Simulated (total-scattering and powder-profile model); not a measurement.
# Sr₃Ru₂O₇ on a powder diffractometer, simulated

Sr₃Ru₂O₇, tetragonal, space group I4/mmm (No. 139), a = 3.890 Å and c = 20.552 Å. The scan is simulated, not measured: kinematic lines for Cu Kα₁ and Kα₂ radiation, an instrument's peak width, crystallites of 25 nm and a microstrain of 0.05 %, a background and counting noise; each point is the mean of five steps.

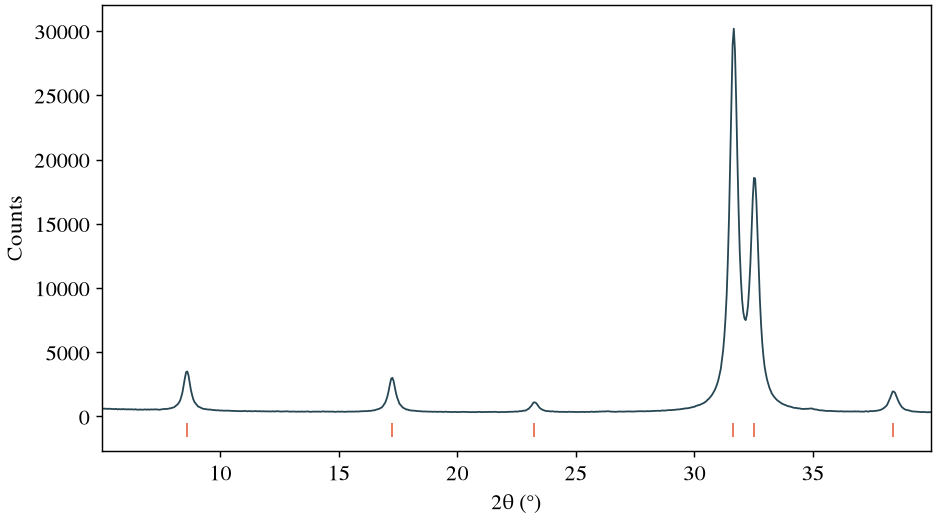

The ticks mark the lines that reach 0.4 % of the strongest; all five that reach 3 % of the strongest form maxima of their own. The highest peak, at 31.67°, is (105) with d = 2.825 Å. Kα₂ sets a second peak of half the height beside each line, 0.08° higher for (110) at 32.5°, where a line is 0.38° wide, so that the two merge.
